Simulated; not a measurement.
# The vacancy V_Br (site 1) in SrBr2 (Pnma) at charge +1

Aim: the structure, spin and electronic states of V_Br (site 1) in SrBr2 (Pnma) with charge +1. The model is a cell of 72 host atoms with 1 Br taken out.

Main program and level: unnamed code; plane-wave PAW DFT, PBEsol; relaxation and single points of a defect supercell at fixed charge in a uniform background.

## 1. Set-up

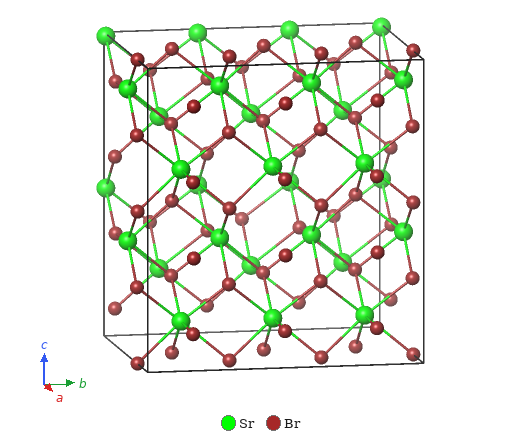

Start, viewed slightly off an axis; strontium green, bromine red. Bonds to atoms that aren't drawn are left out. Some periodic images of atoms are drawn too.

The cell holds 71 atoms: 24 Sr and 47 Br. Its edges and angles: a = 11.228 Å, b = 14.057 Å, c = 15.403 Å, α = 90.0°, β = 90.0°, γ = 90.0°. It derives from SrBr2 (space group Pnma). Nearest the centre at fractional (0.625, 0.417, 0.440): Sr4 at 3.04 Å, Sr28 at 3.04 Å, Sr36 at 3.05 Å, Br11 at 3.79 Å, Br34 at 3.79 Å, Br30 at 3.84 Å, Br41 at 3.87 Å, Br5 at 4.06 Å. The cell carries charge +1.

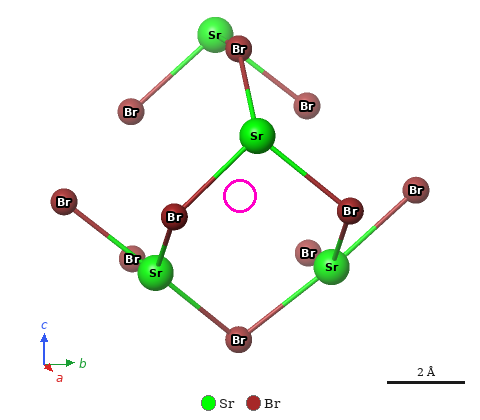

The atoms within 5 Å of the centre. A ring marks the centre wherever it is empty.

Structure file:

```xyz
71
Lattice="11.2284 0.0000 0.0000 0.0000 14.0567 0.0000 0.0000 0.0000 15.4034" Properties=species:S:1:pos:R:3 pbc="T T T"
Sr    9.3400    1.1714    1.0496
Sr    1.8883    3.5142    6.6521
Sr    3.7258    1.1714    2.8012
Sr    7.5025    3.5142    4.9005
Br    4.3842    3.5142    4.7567
Br    6.8442    1.1714    2.9450
Br    1.4026    1.1714    4.7745
Br    1.2300    1.1714    0.9059
Br    7.0168    1.1714    6.7780
Br    9.8258    3.5142    2.9272
Br    9.9984    3.5142    6.7958
Br    4.2116    3.5142    0.9236
Sr    9.3400    1.1714    8.7513
Sr    1.8883    3.5142   14.3538
Sr    3.7258    1.1714   10.5029
Sr    7.5025    3.5142   12.6022
Br    4.3842    3.5142   12.4584
Br    6.8442    1.1714   10.6466
Br    1.4026    1.1714   12.4762
Br    1.2300    1.1714    8.6076
Br    7.0168    1.1714   14.4797
Br    9.8258    3.5142   10.6289
Br    9.9984    3.5142   14.4975
Br    4.2116    3.5142    8.6253
Sr    9.3400    5.8570    1.0496
Sr    1.8883    8.1997    6.6521
Sr    3.7258    5.8570    2.8012
Sr    7.5025    8.1997    4.9005
Br    4.3842    8.1997    4.7567
Br    6.8442    5.8570    2.9450
Br    1.4026    5.8570    4.7745
Br    1.2300    5.8570    0.9059
Br    9.8258    8.1997    2.9272
Br    9.9984    8.1997    6.7958
Br    4.2116    8.1997    0.9236
Sr    9.3400    5.8570    8.7513
Sr    1.8883    8.1997   14.3538
Sr    3.7258    5.8570   10.5029
Sr    7.5025    8.1997   12.6022
Br    4.3842    8.1997   12.4584
Br    6.8442    5.8570   10.6466
Br    1.4026    5.8570   12.4762
Br    1.2300    5.8570    8.6076
Br    7.0168    5.8570   14.4797
Br    9.8258    8.1997   10.6289
Br    9.9984    8.1997   14.4975
Br    4.2116    8.1997    8.6253
Sr    9.3400   10.5425    1.0496
Sr    1.8883   12.8853    6.6521
Sr    3.7258   10.5425    2.8012
Sr    7.5025   12.8853    4.9005
Br    4.3842   12.8853    4.7567
Br    6.8442   10.5425    2.9450
Br    1.4026   10.5425    4.7745
Br    1.2300   10.5425    0.9059
Br    7.0168   10.5425    6.7780
Br    9.8258   12.8853    2.9272
Br    9.9984   12.8853    6.7958
Br    4.2116   12.8853    0.9236
Sr    9.3400   10.5425    8.7513
Sr    1.8883   12.8853   14.3538
Sr    3.7258   10.5425   10.5029
Sr    7.5025   12.8853   12.6022
Br    4.3842   12.8853   12.4584
Br    6.8442   10.5425   10.6466
Br    1.4026   10.5425   12.4762
Br    1.2300   10.5425    8.6076
Br    7.0168   10.5425   14.4797
Br    9.8258   12.8853   10.6289
Br    9.9984   12.8853   14.4975
Br    4.2116   12.8853    8.6253
```

Known beforehand: the electronic dielectric constant, (3.26, 3.26, 3.29), and the static one, (6.43, 6.55, 6.35), from a response run on this crystal (DFPT, PBEsol) at that run's own cell.

The cell's shortest repeat is 11.2 Å.

## 2. Relaxing the atoms, PBEsol

Each atom starts 0.05 Å or so off its site in a random direction: a symmetric start keeps its symmetry, and would miss off-centre moves and Jahn–Teller distortions. Forces are taken at one point at (¼, ¼, ¼). The cell holds 1 electron fewer than the neutral one, with a uniform background that keeps it neutral on the whole.

Input file qp1.relax/input.yaml:

```yaml
crystal:
  lattice:
    - [11.2283681, 0.0, 0.0]
    - [0.0, 4.68556281, 0.0]
    - [0.0, 0.0, 7.70168959]
  atoms:
    - { symbol: Sr, position: [0.83182333, 0.25, 0.13628497] }
    - { symbol: Sr, position: [0.16817667, 0.75, 0.86371503] }
    - { symbol: Sr, position: [0.33182333, 0.25, 0.36371503] }
    - { symbol: Sr, position: [0.66817667, 0.75, 0.63628497] }
    - { symbol: Br, position: [0.39045606, 0.75, 0.61762279] }
    - { symbol: Br, position: [0.60954394, 0.25, 0.38237721] }
    - { symbol: Br, position: [0.12491414, 0.25, 0.6199282] }
    - { symbol: Br, position: [0.10954394, 0.25, 0.11762279] }
    - { symbol: Br, position: [0.62491414, 0.25, 0.8800718] }
    - { symbol: Br, position: [0.87508586, 0.75, 0.3800718] }
    - { symbol: Br, position: [0.89045606, 0.75, 0.88237721] }
    - { symbol: Br, position: [0.37508586, 0.75, 0.1199282] }
  supercell: [1, 3, 2]
  defects: [{ vacancy: 32 }]
total_charge: 1
basis:
  ecutwfc: 420
  xc_grid: 2
hamiltonian:
  xc: pbesol
  pseudopotentials: { kind: paw, paw: { folder: soft_1 }, xc_functional: pbe }
kpoints:
  mp_grid: { grid: [1, 1, 1], shift: [0.25, 0.25, 0.25] }
scf:
  occupations: { method: fixed }
  max_iter: 80
output:
  forces: true
  charged_corrections: { epsilon: [3.26, 3.26, 3.29], static_epsilon: [6.43, 6.55, 6.35] }
relax:
  f_tol: 0.02
  max_steps: 80
  random_displacement: { amplitude: 0.05, seed: 7257 }
checkpoint:
  write: "../qp1.relax.run"
  compress: false
  write_wavefunctions: true
  write_every: 100000
```

On the command line:

```
$ dft run input.yaml --threads 4 --pin off --max-ram 15073MiB --backend cpu --events-out ev --progress --plain --runs-dir out
```

Numbers of over 12 decimals in the logs are rounded to 6 here.

What it wrote:

```text
[... repeated set-up lines and file paths are left out, and long positions are rounded to six places ...]
Engine: dft, aarch64-unknown-linux-gnu
Pseudopotentials: kind: paw
Pseudopotential: Sr, paw, valence charge 10, recommended cutoff 420 eV (normal), soft_1/Sr.paw
Pseudopotential: Br, paw, valence charge 7, recommended cutoff 420 eV (normal), soft_1/Br.paw
Functional definition: PBEsol
  exchange = pbesol_x
  correlation = pbesol_c
Crystal: 71 atoms, lattice volume = 2431.172 Å³
Basis set: ecut = 420 eV, 47533 PW (Γ), exchange–correlation on 160×192×216 points (8 copies of the dense FFT grid, shifted against one another)
Bands: 355, of which v1, the nominal top of the filled ones, is band 284 counted from 1 (283 counted from 0)
Symmetry: 1 space group operations
k-points: 1
Non-local potential: Sr, projectors of the file, l = 0: 3, l = 1: 2, l = 2: 2
Non-local potential: Br, projectors of the file, l = 0: 2, l = 1: 2, l = 2: 2
PAW form: soft (Blöchl's): semilocal exchange-correlation on the pseudo side does not see the compensation charge
PAW frozen core: Sr, regenerated for the run's functional, and the local potential with it (the file was generated under x = pbe(κ = 0.804, μ = 0.219515), c = pbe(β = 0.066725))
PAW frozen core: Br, regenerated for the run's functional, and the local potential with it (the file was generated under x = pbe(κ = 0.804, μ = 0.219515), c = pbe(β = 0.066725))
PAW one-centre angular grid: Sr, 110 points (default); XC on 64 Gauss nodes
PAW one-centre angular grid: Br, 110 points (default); XC on 64 Gauss nodes
Initial density: superposition of atomic densities (chi_scale 0.1, normalization cell, long waves kept (reshape's long-wave potential 0.19 eV rms))
Initial wavefunctions: pseudopotential atomic-orbital guess
Functional: x = pbesol(κ = 0.804, μ = 0.123457), c = pbesol(β = 0.046)
SCF iter   1: F=—  HF=-212617.790013 eV  |F-HF|=—  |Δ(HF+E_count)|=         —  Δρ=3.80e-2  dr2=8.95e1  ethr=3.10e-3  ⟨swp⟩=12.0  Hψ=1403  notcnv=0  defer=68
preconditioner: auto → Resta (q_TF=auto, 2.141 Å⁻¹)  ε∞=3.5  [insulator: Δε(μ)=2.471 eV  Ē_g=9.216 eV  n_scr=396 (ndim 8)  ℏωp=14.6 eV  f_vac=0.017  ε∞_Penn≈3.5]
SCF iter   2: F=—  HF=-212590.088232 eV  |F-HF|=—  |Δ(HF+E_count)|=    2.77e1  Δρ=1.46e-2  dr2=1.45e1  ethr=3.10e-3  ⟨swp⟩=6.0  Hψ=938  notcnv=0  defer=69
SCF iter   3: F=—  HF=-212584.618662 eV  |F-HF|=—  |Δ(HF+E_count)|=    5.47e0  Δρ=5.11e-3  dr2=1.37e0  ethr=2.55e-3  ⟨swp⟩=5.0  Hψ=562  notcnv=0  defer=68
SCF iter   4: F=—  HF=-212584.537405 eV  |F-HF|=—  |Δ(HF+E_count)|=   8.13e-2  Δρ=1.56e-3  dr2=1.11e-1  ethr=2.42e-4  ⟨swp⟩=4.0  Hψ=646  notcnv=0  defer=69
SCF iter   5: F=—  HF=-212584.575915 eV  |F-HF|=—  |Δ(HF+E_count)|=   3.85e-2  Δρ=3.92e-4  dr2=9.88e-3  ethr=1.95e-5  ⟨swp⟩=5.0  Hψ=447  notcnv=0  defer=69
SCF iter   6: F=—  HF=-212584.594381 eV  |F-HF|=—  |Δ(HF+E_count)|=   1.85e-2  Δρ=1.44e-4  dr2=8.92e-4  ethr=1.74e-6  ⟨swp⟩=5.0  Hψ=623  notcnv=0  defer=69
SCF iter   7: F=—  HF=-212584.596148 eV  |F-HF|=—  |Δ(HF+E_count)|=   1.77e-3  Δρ=4.09e-5  dr2=9.41e-5  ethr=1.57e-7  ⟨swp⟩=4.0  Hψ=554  notcnv=0  defer=69
SCF iter   8: F=—  HF=-212584.596412 eV  |F-HF|=—  |Δ(HF+E_count)|=   2.64e-4  Δρ=1.23e-5  dr2=8.92e-6  ethr=1.76e-9  ⟨swp⟩=5.0  Hψ=1475  notcnv=0
SCF iter   9: F=-212584.596451 eV  HF=-212584.596449 eV  |F-HF|=2.28e-6  |Δ(HF+E_count)|=   3.70e-5  Δρ=3.72e-6  dr2=6.74e-7  ethr=1.57e-9  ⟨swp⟩=2.0  Hψ=1194  notcnv=0
SCF 1 converged in 9 iterations: F = -212584.596451 eV  dr2 = 6.74e-7
  greatest PAW one-centre occupation: 0.986 electrons in one spin orbital (limit 2), on the Sr atom at site 37 (counted from 0), in its partial waves of l = 0
relax step   1: F+E_penalty+E_count = -212584.59645092 eV  Δ(F+E_penalty+E_count) = +0.000e0 eV  max|allowed force component| = 6.771e-1 eV/Å  Δτ_max = 0.0000 Å  (9 SCF iters, dr2 threshold 1.00e-5 eV, accepted)
[... the SCF cycles and remarks between the steps are left out from here to the last step ...]
relax step   2: F+E_penalty+E_count = -212585.24104414 eV  Δ(F+E_penalty+E_count) = -6.446e-1 eV  max|allowed force component| = 1.782e-1 eV/Å  Δτ_max = 0.1948 Å  (6 SCF iters, dr2 threshold 2.87e-5 eV, accepted)
relax step   3: F+E_penalty+E_count = -212585.38651981 eV  Δ(F+E_penalty+E_count) = -1.455e-1 eV  max|allowed force component| = 8.504e-2 eV/Å  Δτ_max = 0.2000 Å  (7 SCF iters, dr2 threshold 1.99e-6 eV, accepted)
relax step   4: F+E_penalty+E_count = -212585.40511293 eV  Δ(F+E_penalty+E_count) = -1.859e-2 eV  max|allowed force component| = 2.689e-2 eV/Å  Δτ_max = 0.0901 Å  (6 SCF iters, dr2 threshold 5.01e-7 eV, accepted)
SCF iter   1: F=—  HF=-212585.406729 eV  |F-HF|=—  |Δ(HF+E_count)|=         —  Δρ=3.31e-4  dr2=4.12e-3  ethr=9.21e-6  ⟨swp⟩=7.0  Hψ=795  notcnv=0  defer=69
SCF iter   2: F=—  HF=-212585.405864 eV  |F-HF|=—  |Δ(HF+E_count)|=   8.65e-4  Δρ=1.46e-4  dr2=5.74e-4  ethr=7.25e-7  ⟨swp⟩=2.0  Hψ=638  notcnv=0  defer=69
SCF iter   3: F=—  HF=-212585.405715 eV  |F-HF|=—  |Δ(HF+E_count)|=   1.49e-4  Δρ=3.88e-5  dr2=2.52e-5  ethr=1.01e-7  ⟨swp⟩=3.0  Hψ=708  notcnv=0  defer=69
SCF iter   4: F=—  HF=-212585.406112 eV  |F-HF|=—  |Δ(HF+E_count)|=   3.97e-4  Δρ=6.65e-6  dr2=2.27e-6  ethr=4.44e-9  ⟨swp⟩=2.0  Hψ=569  notcnv=0  defer=69
SCF iter   5: F=—  HF=-212585.406113 eV  |F-HF|=—  |Δ(HF+E_count)|=   1.41e-6  Δρ=2.44e-6  dr2=2.59e-7  ethr=4.00e-10  ⟨swp⟩=2.0  Hψ=571  notcnv=0  defer=69
SCF iter   6: F=-212585.406114 eV  HF=-212585.406114 eV  |F-HF|=2.78e-8  |Δ(HF+E_count)|=   4.15e-7  Δρ=7.68e-7  dr2=3.75e-8  ethr=1.76e-11  ⟨swp⟩=4.0  Hψ=1187  notcnv=0
SCF 5 converged in 6 iterations: F = -212585.406114 eV  dr2 = 3.75e-8
relax step   5: F+E_penalty+E_count = -212585.40611392 eV  Δ(F+E_penalty+E_count) = -1.001e-3 eV  max|allowed force component| = 5.589e-3 eV/Å  Δτ_max = 0.0226 Å  (6 SCF iters, accepted)
NSCF: frozen V_eff on 1 k-points
the band table was solved once a step of the walk had ended and its energy, with any forces and stress, was formed, with the checks that follow a solve (1902 applications of the Hamiltonian). They found nothing against the state; [...]
SCF converged after 6 iterations
Free energy (F): -212585.406114 eV
Harris-Foulkes:  -212585.406114 eV  (|F-HF|=2.78e-8)
Internal energy: -212585.406114 eV  (E = F + TS)
E sigma→0 (E₀):  -212585.406114 eV
Fermi energy:    2.689200 eV
--- Per-component energies (eV) ---
  E_band       = -3768.310701
  E_kinetic    = 11793.654084
  E_local      = -29039.331256  (includes V_loc(G=0)·N_el)
  E_nonlocal   = 8060.500632
  E_hartree    = 7792.867148
  E_xc         = -13351.052601
  E_vxc        = -8879.057740  (∫ρ·V_xc dr)
  E_paw        = -170003.073397  (= ΣΔE_a)
  E_vpaw       = -1289.812148  (= ΣTr[D̂ρ^β])
  E_aug_tail   = -0.000399  (compensation charges beyond the density's cutoff)
  E_ewald      = -27846.531409
  E_core_change = 7.561083  (= ΣΔE_core)
  E_smearing   = -0.000000  (= −TS)
  E_closure    = 0.000000  (closes the sum)
  E_deformation_potential = 10.673072  (in the stress; not in F)
  Σ components = -212585.406114   (vs F -212585.406114, Δ=0.00e0)
--- Forces (eV/Å), atoms counted from 1 ---
  atom   1  Sr    -0.00044701     0.00111384     0.00242833
  atom   2  Sr     0.00056826     0.00081627    -0.00186556
  [... 1 atom left out ...]
  atom   4  Sr     0.00090802    -0.00134871     0.00138873
  atom   5  Br     0.00039926     0.00006346     0.00018897
  [... 5 atoms left out ...]
  atom  11  Br    -0.00025322     0.00362462     0.00104507
  [... 16 atoms left out ...]
  atom  28  Sr     0.00061243    -0.00009672     0.00104049
  atom  29  Br     0.00005380     0.00051919    -0.00012730
  atom  30  Br     0.00006697    -0.00051008    -0.00017676
  [... 3 atoms left out ...]
  atom  34  Br    -0.00022482    -0.00269158     0.00054483
  [... 1 atom left out ...]
  atom  36  Sr     0.00302728    -0.00098731    -0.00117345
  [... 4 atoms left out ...]
  atom  41  Br     0.00191377     0.00019888    -0.00015273
  [... 5 atoms left out ...]
  atom  47  Br    -0.00017208     0.00123979     0.00036011
  [... 24 atoms left out ...]
  max |Σ_I F_I| component: 1.59e-4 eV/Å
--- Charged-cell corrections in eV (Makov–Payne, q = +1.000 e, ε = [6.430, 6.550, 6.350]) ---
  F (periodic)     = -212585.406114  (uncorrected; the corrections below are reported, never added to it)
  E_corr1          = +0.229233  (monopole, q²α_M/2ε̄L, of the cell on which ε is isotropic)
  F Makov-Payne    = -212585.176881  (F + E_corr1; no measured alignment; for a localised charge, not one spread in a band: unchecked)
  no potential alignment in this run, which stands beside a crystal: run the host's input off dft write-host-input, and read the two finished runs by dft place-levels (neither reads a slab, a wire or a sheet, whose cell leaves a vacuum)
--- Band table (eV) ---
  k-point 0: bands = ["-30.6858", "-30.6853", "-30.6038", "-30.5093", [... 347 left out ...] "9.3904", "9.4153", "9.4306", "9.4460"]
--- Relaxed structure (5 steps of the walk, 5 accepted, 0 SCFs on fresh bases) ---
  F+E_penalty+E_count = -212585.40611392 eV   max|allowed force component| = 5.589e-3 eV/Å
  atoms:
    - { symbol: Sr, position: [0.834551, 0.080802, 0.064668] }
    - { symbol: Sr, position: [0.165232, 0.249939, 0.430077] }
    [... 1 atom left out ...]
    - { symbol: Sr, position: [0.668437, 0.234069, 0.310140] }
    - { symbol: Br, position: [0.392803, 0.249704, 0.309987] }
    [... 5 atoms left out ...]
    - { symbol: Br, position: [0.867193, 0.267261, 0.447779] }
    [... 16 atoms left out ...]
    - { symbol: Sr, position: [0.668481, 0.599198, 0.310151] }
    - { symbol: Br, position: [0.392840, 0.583516, 0.310007] }
    - { symbol: Br, position: [0.616210, 0.416652, 0.208813] }
    [... 3 atoms left out ...]
    - { symbol: Br, position: [0.867256, 0.565896, 0.447788] }
    [... 1 atom left out ...]
    - { symbol: Sr, position: [0.855696, 0.416597, 0.595214] }
    [... 4 atoms left out ...]
    - { symbol: Br, position: [0.616151, 0.416570, 0.689515] }
    [... 5 atoms left out ...]
    - { symbol: Br, position: [0.375891, 0.581353, 0.557272] }
    [... 24 atoms left out ...]
```

Wall time 4.5 min (4 threads of Arm Neoverse V1, shared host); peak memory 4.3 GiB; 17 min of CPU time.

The steps of the relaxation:

| step | energy less that of the first step (eV) | largest force component (eV/Å) |
| --- | --- | --- |
| 1 | 0.0000 | 0.6771 |
| 2 | -0.6446 | 0.1782 |
| 3 | -0.7901 | 0.0850 |
| 4 | -0.8087 | 0.0269 |
| 5 | -0.8097 | 0.0056 |

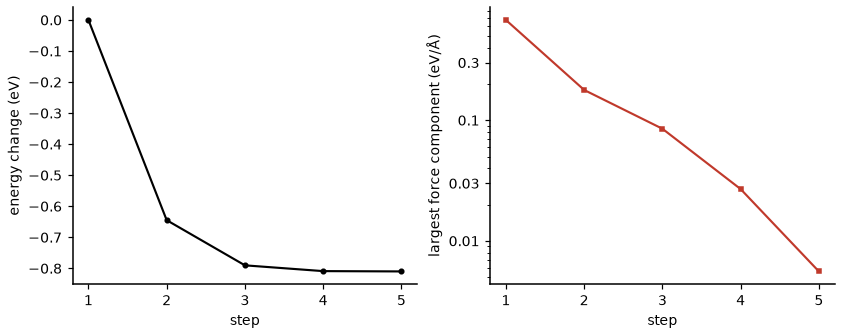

Energy and largest force along the relaxation.

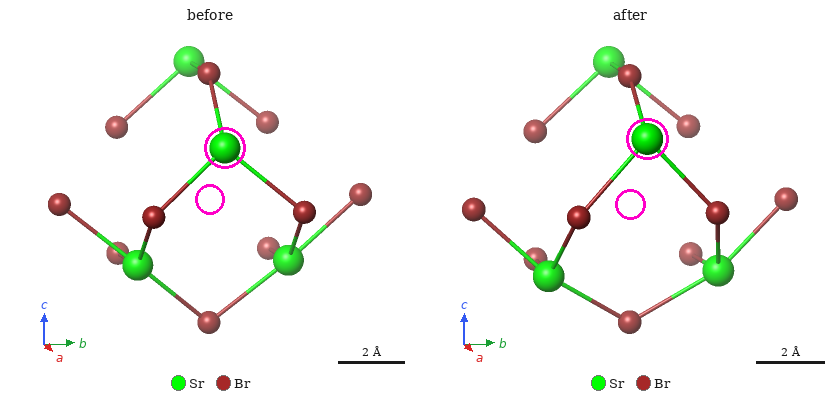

Before and after: the atoms that start within 5 Å of the centre. Sr36, which moves most, is ringed if it is among them. A ring with no atom in it marks the empty centre.

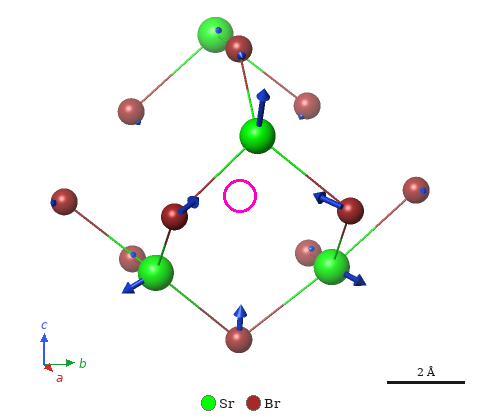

Displacements in the relaxation from the typed sites near the centre, exaggerated, the mean shift taken out; the longest in the cell stands for 0.50 Å. A ring marks the centre wherever it is empty.

The atoms that moved most (Å, from the sites as typed, ahead of the random displacement, the mean shift of all atoms taken out):

| atom | dx | dy | dz | length |
| --- | --- | --- | --- | --- |
| Sr36 | 0.271 | 0.000 | 0.416 | 0.497 |
| Br11 | -0.258 | 0.244 | 0.101 | 0.369 |
| Br34 | -0.258 | -0.244 | 0.101 | 0.369 |
| Br30 | 0.078 | 0.001 | 0.271 | 0.282 |
| Sr28 | 0.006 | 0.224 | -0.124 | 0.256 |
| Sr4 | 0.006 | -0.223 | -0.124 | 0.255 |
| Br45 | 0.077 | 0.136 | 0.140 | 0.210 |
| Br22 | 0.077 | -0.136 | 0.140 | 0.210 |

The largest force component ends at 0.0056 eV/Å, within the tolerance of 0.02 eV/Å. The energy fell by 0.81 eV, counted from the randomly displaced start.

The atoms nearest to the centre after the run:

| atom | distance (Å) |
| --- | --- |
| Sr28 | 3.290 |
| Sr4 | 3.291 |
| Br34 | 3.438 |
| Br11 | 3.439 |
| Sr36 | 3.525 |
| Br30 | 3.563 |
| Br41 | 3.844 |
| Br29 | 4.038 |
| Br5 | 4.039 |
| Br47 | 4.054 |
| Br24 | 4.057 |

(Part 1 of 2 ends here.)

[Logs are printed without paths, hosts, clocks, repeated set-up lines and the standing remarks that a program may print on its own settings, such as how far it seeks lower states.]

[Hosts, paths, dates, database ids (printed as entryN), source tags and the programs' standing remarks are cut or masked in the printed files.]

[A defect's name tells the site on which it was built; relaxed atoms can leave that site.]

[For some hosts the program warned that the k-mesh of the response run may be too coarse for force constants and the static dielectric constant; such warnings are not shown here.]
